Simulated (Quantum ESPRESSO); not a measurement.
# AlN (P6_3mc): modes at Γ and the response to a field

Aim: the zone-centre modes of AlN (P6_3mc).

Program: Quantum ESPRESSO 7.5. Level of theory: DFT LDA, scalar-relativistic, plane waves, PseudoDojo norm-conserving pseudopotentials. Results are calculated unless marked as measured.

**What experiment says.**

“Electronic structure and chemical bonding anisotropy investigation of wurtzite AlN” (2011, arxiv:1112.6088) quotes from earlier work for AlN, wurtzite (literature value): lattice constant a (a lattice parameter, reported experimental value) 3.111 Å [Literature experimental value cited in the paper's theory part].

“Structural, Surface and Optical Studies of m- and c-Face AlN Crystals Grown by Physical Vapor Transport Method” (2023, pmc:10004678) reports for AlN, wurtzite, by micro-Raman, 532 nm excitation (m-face PVT-grown bulk crystal, 300 K): Raman mode (E2(low)) about 247.6 cm⁻¹; Raman mode (A1(TO)) about 610.4 cm⁻¹ [m-face sample; 325 nm excitation gives 609.2 cm-1]; Raman mode (E2(high)) about 656.1 cm⁻¹ [stress-sensitive mode; residual stress in the crystal is evaluated from it]; Raman mode (E1(TO)) about 669.1 cm⁻¹.

This is a report of a sequence of runs, with most program output left out.

The database entry behind the starting cell differs from later determinations by our own check (inner coordinate u about 0.002 short), so it need not match the best structure at ambient conditions.

## (1) The structure

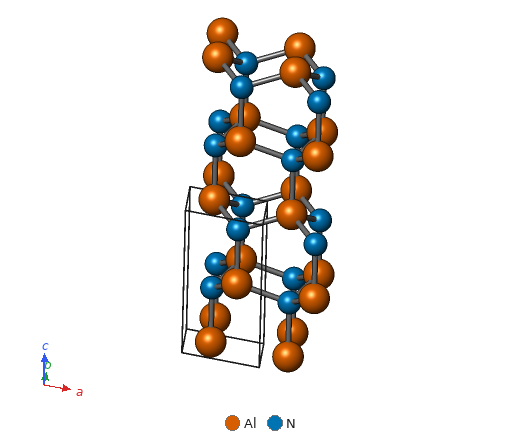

Start, viewed slightly off an axis; aluminium orange, nitrogen blue. 2×2×2 cells are drawn. Some periodic images of atoms are drawn too.

Structure file:

```cif
data_structure
_symmetry_space_group_name_H-M 'P6_3mc'
_symmetry_Int_Tables_number 186
_cell_length_a 3.1130
_cell_length_b 3.1130
_cell_length_c 4.9810
_cell_angle_alpha 90.000
_cell_angle_beta 90.000
_cell_angle_gamma 120.000
_cell_volume 41.80
loop_
_atom_site_label
_atom_site_type_symbol
_atom_site_symmetry_multiplicity
_atom_site_Wyckoff_symbol
_atom_site_fract_x
_atom_site_fract_y
_atom_site_fract_z
_atom_site_occupancy
Al1 Al 2 b 0.33333 0.66667 0.00000 1
N1 N 2 b 0.33333 0.66667 0.38000 1
```

## (2) A probe with smearing

A cheap run with smearing and empty bands tells whether the crystal has a gap, which decides between fixed occupations and smearing later on.

probe.in

```
 &control
    calculation='scf',
    prefix='x',
    outdir='./tmp',
    pseudo_dir='./pseudo',
    tprnfor=.true.,
    tstress=.true.,
    verbosity='high',
 /
 &system
    ibrav=4,
    celldm(1)=5.88271743,
    celldm(3)=1.60006425,
    nat=4,
    ntyp=2,
    ecutwfc=84.0,
    occupations='smearing',
    smearing='gaussian',
    degauss=0.01,
 /
 &electrons
    conv_thr=1.0d-07,
    mixing_beta=0.7,
    electron_maxstep=100,
 /
ATOMIC_SPECIES
 Al     26.9815  Al.upf
 N      14.0070  N.upf
ATOMIC_POSITIONS crystal
 Al     0.333333333   0.666666667   0.000000000
 Al     0.666666667   0.333333333   0.500000000
 N      0.333333333   0.666666667   0.380000000
 N      0.666666667   0.333333333   0.880000000
K_POINTS automatic
 6 6 4 0 0 0
```

The run is started by

```console
OMP_NUM_THREADS=1 mpirun -n 4 pw.x -nk 4 -in probe.in > probe.out
```

The job ended after 5.7 s (4 MPI ranks of Arm Neoverse V1, shared host; 23 s of CPU time).

Numbers from this step:

```yaml
volume_per_atom: 10.45 Å³
pressure: -5.900 GPa
gap_on_the_k_mesh: 4.255 eV
```

A gap of 4.3 eV opens on this mesh, so the crystal is taken as an insulator; the start stands at -5.9 GPa.

## (3) Relaxation

The relaxation runs at a cutoff a fifth above that of the response, since stress converges more slowly with the basis than frequencies do. Forces and stress are brought to rest with tight thresholds.

relax.in

```
 &control
    calculation='vc-relax',
    prefix='x',
    outdir='./tmp',
    pseudo_dir='./pseudo',
    tprnfor=.true.,
    tstress=.true.,
    forc_conv_thr=2.0d-05,
    etot_conv_thr=1.0d-07,
    nstep=40,
 /
 &system
    ibrav=4,
    celldm(1)=5.88271743,
    celldm(3)=1.60006425,
    nat=4,
    ntyp=2,
    ecutwfc=101,
    occupations='fixed',
    nbnd=10,
 /
 &electrons
    conv_thr=1.0d-11,
    mixing_beta=0.7,
    electron_maxstep=100,
 /
 &ions
 /
 &cell
    press_conv_thr=0.2,
 /
ATOMIC_SPECIES
 Al     26.9815  Al.upf
 N      14.0070  N.upf
ATOMIC_POSITIONS crystal
 Al     0.333333333   0.666666667   0.000000000
 Al     0.666666667   0.333333333   0.500000000
 N      0.333333333   0.666666667   0.380000000
 N      0.666666667   0.333333333   0.880000000
K_POINTS automatic
 9 9 4 0 0 0
```

The run is started by

```console
OMP_NUM_THREADS=1 mpirun -n 4 pw.x -nk 4 -in relax.in > relax.out
```

Wall time 57 s (4 MPI ranks); 3.8 min of CPU time.

The steps of the relaxation:

| step | energy less that of the first step (eV) | largest force (eV/Å) | pressure (GPa) | volume (Å³) |
| --- | --- | --- | --- | --- |
| 1 | 0.0000 | 0.1141 | -5.86 | 41.80 |
| 2 | -0.0238 | 0.0332 | 0.13 | 40.57 |
| 3 | -0.0239 | 0.0234 | 0.00 | 40.59 |
| 4 | -0.0240 | 0.0118 | -0.03 | 40.59 |
| 5 | -0.0240 | 0.0000 | -0.01 | 40.58 |
| 6 | -0.0240 | 0.0001 | 0.00 | 40.58 |
| 7 | -0.0239 | 0.0002 | 0.00 | 40.58 |

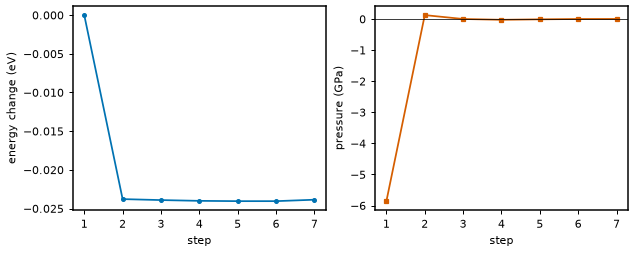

Energy and pressure along the relaxation.

| conventional cell, symmetrised | before | after | change |
| --- | --- | --- | --- |
| a (Å) | 3.113 | 3.082 | -1.0 % |
| b (Å) | 3.113 | 3.082 | -1.0 % |
| c (Å) | 4.981 | 4.933 | -1.0 % |
| volume (Å³/atom) | 10.45 | 10.15 | -2.9 % |

Final coordinates:

```cif
data_structure
_symmetry_space_group_name_H-M 'P 1'
_symmetry_Int_Tables_number 1
_cell_length_a 3.0820
_cell_length_b 3.0820
_cell_length_c 4.9333
_cell_angle_alpha 90.000
_cell_angle_beta 90.000
_cell_angle_gamma 120.000
_cell_volume 40.58
loop_
_atom_site_label
_atom_site_type_symbol
_atom_site_fract_x
_atom_site_fract_y
_atom_site_fract_z
_atom_site_occupancy
Al1 Al 0.33333 0.66667 0.99902 1
Al2 Al 0.66667 0.33333 0.49902 1
N3 N 0.33333 0.66667 0.38098 1
N4 N 0.66667 0.33333 0.88098 1
```

The last row of the table of steps is pw.x's closing run on a basis chosen anew for the final cell, so its energy can jump.

Read from the output:

| Item | Value |
| --- | --- |
| volume per atom | 10.15 Å³ |
| pressure | 0.002333 GPa |
| gap on the k-mesh | 4.493 eV |

The volume changes by -2.9 % from the cell with which this run began.

## (4) Ground state

Perturbation theory inherits every error of the wavefunctions, so the threshold is set near the limit of the arithmetic. With a gap, occupations are fixed, which also allows the response to an electric field.

scf.in

```
 &control
    calculation='scf',
    prefix='x',
    outdir='./tmp',
    pseudo_dir='./pseudo',
    tprnfor=.true.,
    tstress=.true.,
 /
 &system
    ibrav=4,
    celldm(1)=5.82420109,
    celldm(3)=1.60065706,
    nat=4,
    ntyp=2,
    ecutwfc=84.0,
    occupations='fixed',
    nbnd=10,
 /
 &electrons
    conv_thr=1.0d-12,
    mixing_beta=0.7,
    electron_maxstep=100,
 /
ATOMIC_SPECIES
 Al     26.9815  Al.upf
 N      14.0070  N.upf
ATOMIC_POSITIONS crystal
 Al     0.333333333   0.666666667  -0.000976072
 Al     0.666666667   0.333333333   0.499023928
 N      0.333333333   0.666666667   0.380976072
 N      0.666666667   0.333333333   0.880976072
K_POINTS automatic
 9 9 4 0 0 0
```

The run is started by

```console
OMP_NUM_THREADS=1 mpirun -n 4 pw.x -nk 4 -in scf.in > scf.out
```

It took 12 s on 4 MPI ranks.

Read from the output:

* pressure: 0.01267 GPa

The cell stands at 0.013 GPa, close enough for phonons.

## (5) Zone-centre response

At q = 0 one unit cell holds all displacements; symmetry groups them into irreducible representations that are solved one by one. The response to a field gives ε∞ and the Born charges, which polar modes need.

ph.in

```
phonons
 &inputph
    prefix='x',
    outdir='./tmp',
    fildyn='g.dyn',
    tr2_ph=1.0d-18,
    epsil=.true.,
 /
0.000000000000 0.000000000000 0.000000000000
```

The run is started by

```console
OMP_NUM_THREADS=1 mpirun -n 4 ph.x -nk 4 -in ph.in > ph.out
```

The job ended after 3.3 min (4 MPI ranks).

Numbers from this step:

```
miss of the charge sum rule                                       : 0.002640 e
largest acoustic frequency at the zone centre before the sum rule : 0.92 cm⁻¹
highest optical zone-centre mode (no LO-TO term)                  : 735.9 cm⁻¹
lowest optical zone-centre mode                                   : 241.6 cm⁻¹
mean high-frequency dielectric constant                           : 4.419
largest Born charge in size (third of the trace)                  : 2.562 e
```

Born charge (rows field, columns displacement), before the sum rule (e), principal values of the symmetric part by kind of site:

| atom | atoms with these values | low | middle | high | mean |
| --- | --- | --- | --- | --- | --- |
| Al1 | 2 | 2.51 | 2.51 | 2.67 | 2.56 |
| N3 | 2 | -2.67 | -2.51 | -2.51 | -2.56 |

In full for N3:

```
-2.51  0.00  0.00
 0.00 -2.51  0.00
 0.00  0.00 -2.67
```

High-frequency dielectric tensor:

```
4.35 0.00 0.00
0.00 4.35 0.00
0.00 0.00 4.56
```

The acoustic modes at Γ come out as far as 0.9 cm⁻¹ from zero, where they should vanish, a small numerical error; the Born charges miss their sum rule by 0.0026 e, which is good.

## (6) Modes with the sum rule

A rigid shift of the crystal must cost nothing, but grids and finite bases break this; the acoustic sum rule is imposed before the matrix is diagonalised again. With Born charges the intensities follow, and the static dielectric tensor.

dynmat.in

```
 &input
    fildyn='g.dyn',
    asr='crystal',
    fileig='dynmat.eig',
    lperm=.true.,
 /
```

The run is started by

```console
dynmat.x -in dynmat.in > dynmat.out
```

Elapsed: 0.47 s, on 1 thread.

Read from the output:

```
mean static dielectric constant : 8.377
```

Unit eigenvectors of the mass-weighted matrix after the sum rule; no LO-TO term. The modes at Γ (shares of kinetic energy by element, %):

| mode | frequency (cm⁻¹) | symmetry | Al % | N % |
| --- | --- | --- | --- | --- |
| 1 | 0.0 | acoustic | 66 | 34 |
| 2 | 0.0 | acoustic | 66 | 34 |
| 3 | 0.0 | acoustic | 66 | 34 |
| 4 | 241.6 | E2 | 71 | 29 |
| 5 | 241.6 | E2 | 71 | 29 |
| 6 | 554.9 | B1 | 100 | 0 |
| 7 | 625.4 | A1 | 34 | 66 |
| 8 | 672.9 | E2 | 29 | 71 |
| 9 | 672.9 | E2 | 29 | 71 |
| 10 | 683.5 | E1 | 34 | 66 |
| 11 | 683.5 | E1 | 34 | 66 |
| 12 | 735.9 | B1 | 0 | 100 |

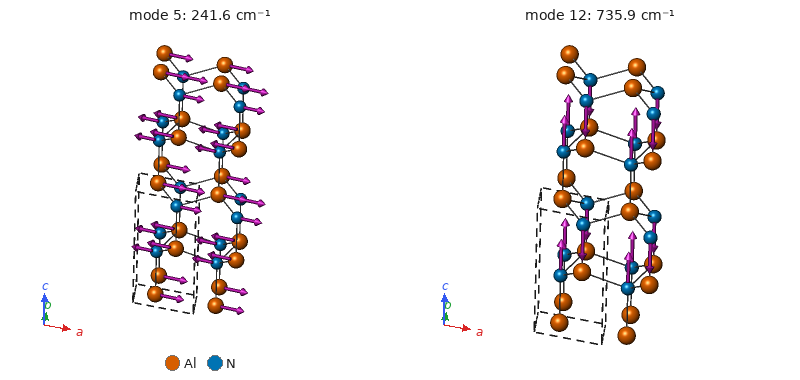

Displacement patterns of modes 5 and 12 at Γ; arrows are exaggerated. 2×2×2 cells are drawn. Some periodic images of atoms are drawn too.

Degenerate modes summed, no LO-TO term. Infrared lines, with heights relative to the strongest:

| position (cm⁻¹) | lines merged | label | IR intensity, relative |
| --- | --- | --- | --- |
| 242 | 2 | E2 | 0.0 |
| 555 | 1 | B1 | 0.0 |
| 625 | 1 | A1 | 57 |
| 673 | 2 | E2 | 0.0 |
| 684 | 2 | E1 | 100 |
| 736 | 1 | B1 | 0.0 |

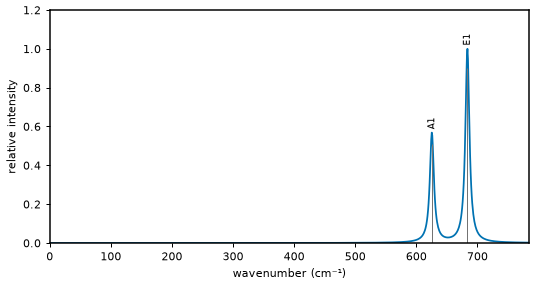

The infrared spectrum, broadened with Lorentzians of width 8 cm⁻¹; bars mark the lines.

Static dielectric tensor (ions relaxed, fixed cell):

```
7.89 0.00 0.00
0.00 7.89 0.00
0.00 0.00 9.35
```

The rule moves no optical mode by more than 0.1 cm⁻¹.

## (7) Modes along a direction of q (1 0 0)

A longitudinal polar mode sets up a macroscopic field that stiffens it; the term hangs on the direction from which q goes to zero.

dynmat.in

```
 &input
    fildyn='g.dyn',
    asr='crystal',
    fileig='dynmat.eig',
    q(1)=1.0,
    q(2)=0.0,
    q(3)=0.0,
 /
```

The run is started by

```console
dynmat.x -in dynmat.in > dynmat.out
```

Wall time 0.45 s (1 thread).

Numbers from this step:

| Item | Value |
| --- | --- |
| highest mode moved by the LO-TO term | 920.8 cm⁻¹ |

Zone-centre frequencies as printed; negative means imaginary. Modes:

| mode | frequency (cm⁻¹) |
| --- | --- |
| 1 | 0 |
| 2 | 0 |
| 3 | 0 |
| 4 | 241.6 |
| 5 | 241.6 |
| 6 | 554.9 |
| 7 | 625.4 |
| 8 | 672.9 |
| 9 | 672.9 |
| 10 | 683.5 |
| 11 | 735.9 |
| 12 | 920.8 |

The field moves one mode, from 684 to 921 cm⁻¹; the others stay.

## (8) The LO-TO splitting (0 0 1)

dynmat.in

```
 &input
    fildyn='g.dyn',
    asr='crystal',
    fileig='dynmat.eig',
    q(1)=0.0,
    q(2)=0.0,
    q(3)=1.0,
 /
```

The run is started by

```console
dynmat.x -in dynmat.in > dynmat.out
```

Run time: 0.45 s. Hardware: 1 thread.

This step gave:

```yaml
highest_mode_moved_by_the_lo_to_term: 895.5 cm⁻¹
```

Zone-centre frequencies as printed; negative means imaginary. Modes:

| mode | frequency (cm⁻¹) |
| --- | --- |
| 1 | 0 |
| 2 | 0 |
| 3 | 0 |
| 4 | 241.6 |
| 5 | 241.6 |
| 6 | 554.9 |
| 7 | 672.9 |
| 8 | 672.9 |
| 9 | 683.5 |
| 10 | 683.5 |
| 11 | 735.9 |
| 12 | 895.5 |

The field moves one mode, from 625 to 896 cm⁻¹; the others stay.

## (9) The LO-TO splitting (1 1 1)

dynmat.in

```
 &input
    fildyn='g.dyn',
    asr='crystal',
    fileig='dynmat.eig',
    q(1)=1.0,
    q(2)=1.0,
    q(3)=1.0,
 /
```

The run is started by

```console
dynmat.x -in dynmat.in > dynmat.out
```

Run time: 0.45 s. Hardware: 1 thread.

Read from the output:

| Quantity | Value |
| --- | --- |
| highest mode moved by the LO-TO term | 913.2 cm⁻¹ |

Zone-centre frequencies as printed; negative means imaginary. Modes:

| mode | frequency (cm⁻¹) |
| --- | --- |
| 1 | 0 |
| 2 | 0 |
| 3 | 0 |
| 4 | 241.6 |
| 5 | 241.6 |
| 6 | 554.9 |
| 7 | 644.5 |
| 8 | 672.9 |
| 9 | 672.9 |
| 10 | 683.5 |
| 11 | 735.9 |
| 12 | 913.2 |

The field moves 2 modes; the highest of them now lies at 913 cm⁻¹, where the highest that moved away lay at 684.

## (10) Outcome

| Quantity | Value |
| --- | --- |
| space group after relaxation | P6_3mc |
| volume per atom | 10.1 Å³ |
| gap on the k-mesh | 4.49 eV |
| highest optical zone-centre mode (no LO-TO term) | 735.9 cm⁻¹ |
| lowest optical zone-centre mode | 241.6 cm⁻¹ |
| highest mode moved by the LO-TO term | 920.8 cm⁻¹ |
| mean high-frequency dielectric constant | 4.42 |
| largest Born charge in size (third of the trace) | 2.56 e |
| mean static dielectric constant | 8.38 |
| imaginary optical modes at the zone centre (no q mesh in this session) | none |

**Reading.** At the LDA level the optical modes of AlN (P6_3mc) at the zone centre (no LO-TO term) run from 242 to 736 cm⁻¹. Along the directions run, the highest mode that the macroscopic field moves lies at 921 cm⁻¹. Lattice motion raises the mean dielectric constant from 4.419 to 8.377. The Born charge of N is -2.562 e against a formal charge of -3, somewhat under it. Of the 9 optical modes, 4 are Raman active alone, 2 are silent and 3 are both infrared and Raman active. Left out of this account: PBE with PseudoDojo NC, since it is gradient-corrected and no frozen-mode check or second program bears its response out. What is said of the levels holds for those shown. These are harmonic frequencies at zero temperature: anharmonic shifts and linewidths and thermal expansion are left out.

Computed beside measured:

| quantity | measured | LDA PseudoDojo norm-conserving, Quantum ESPRESSO |
| --- | --- | --- |
| lattice constant a (Å) | 3.111 | 3.082 (-0.9 %) |
| Raman mode, E2(low) (cm⁻¹) | 247.6 | 242 (-2.4 %) |
| Raman mode, A1(TO) (cm⁻¹) | 610.4 | 625 (+2.5 %) |
| Raman mode, E2(high) (cm⁻¹) | 656.1 | 673 (+2.6 %) |
| Raman mode, E1(TO) (cm⁻¹) | 669.1 | 684 (+2.2 %) |

Measured values from arxiv:1112.6088 (2011) and pmc:10004678 (2023).

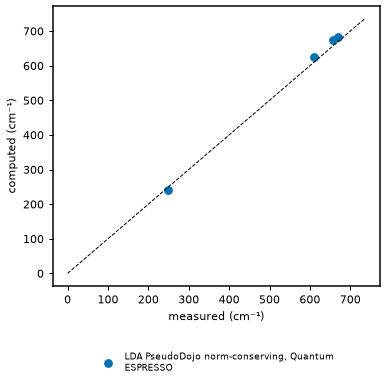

Computed against measured frequencies; the dashed line marks agreement.

Verdict: Measured modes were matched to the nearest mode of that symmetry; at LDA PseudoDojo norm-conserving, Quantum ESPRESSO, 4 of them have a partner, and the computed frequencies miss them by 2.4 % on average (mean signed +1.2 %), which is good agreement. The lattice constant a is off by -0.9 %: fair agreement. The grades are ours: good and fair within 0.7 and 1.5 % for the lattice constant a and 3 and 7 % for the Raman mode. Zero-point motion and thermal expansion (measured at up to 300 K) are not in the computed lattice constants and Raman mode.

[Host names and launcher messages were left out of these logs when they were recorded.]

[Logs are printed without paths, hosts, clocks, repeated set-up lines and the standing remarks that a program may print on its own settings, such as how far it seeks lower states.]

[Hosts, paths, dates, database ids (printed as entryN), source tags and the programs' standing remarks are cut or masked in the printed files.]
